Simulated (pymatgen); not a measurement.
# Ca₃MnZnO₆: X-ray and neutron lines compared

Ca₃MnZnO₆ in the trigonal space group R3̄c, with a = 9.298 Å and c = 10.787 Å (computed by DFT). The two patterns below are simulations from the same structure, for Cu Kα radiation (1.5418 Å) and neutrons of 2.0775 Å (without magnetic scattering). The axis d doesn’t depend on the wavelength, so lines of the same planes stand at the same place.

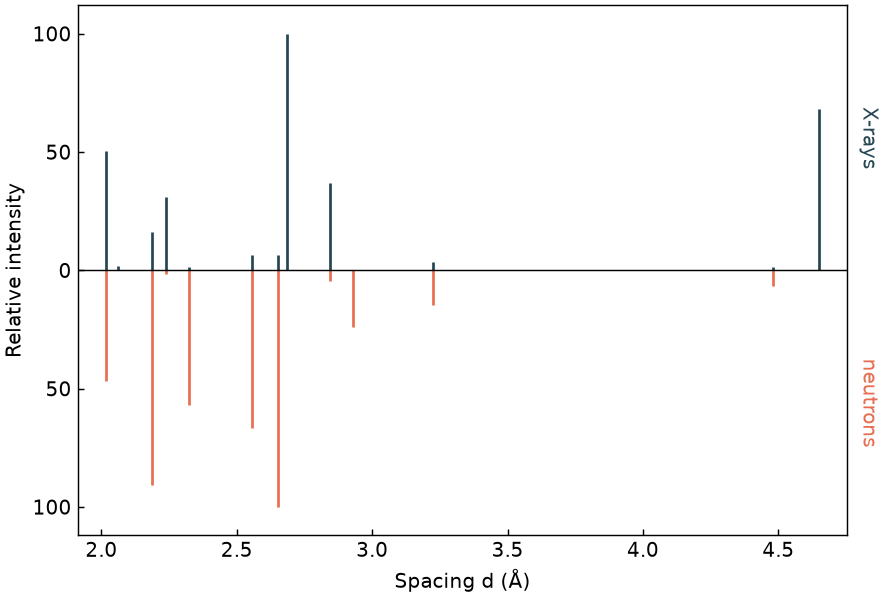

In the range that both cover, (300) (d = 2.684 Å) is the strongest line with X-rays and (122) (d = 2.651 Å) with neutrons. (122) goes from 6 % with X-rays to 100 % with neutrons. (113) goes from 37 % with X-rays to 5 % with neutrons. X-rays scatter from electrons, so Zn with 30 of them outweighs O with 8, and the atoms' scattering falls off towards small d. Neutrons scatter from nuclei, without such a fall-off, and with scattering lengths that have nothing to do with the number of electrons: 5.7 fm for Zn, −3.7 fm for Mn, 4.7 fm for Ca and 5.8 fm for O. The negative sign of Mn means a phase opposite to that of the other nuclei. The X-ray pattern was computed with B factors of 0.5 to 0.8 Å², the neutron pattern with the atoms at rest. Both patterns are scaled to their strongest line in the range shown; lines under about 1 % are missing. The run says nothing on whether this crystal structure is the stable one.

Wall times of the underlying runs (pymatgen, Ca3MnZnO6), all on 1 thread of Intel Xeon 6975P-C (Granite Rapids), shared host:

| run | wall time |
| --- | --- |
| X-ray powder pattern | 1.4 s |
| neutron powder pattern | 1.3 s |
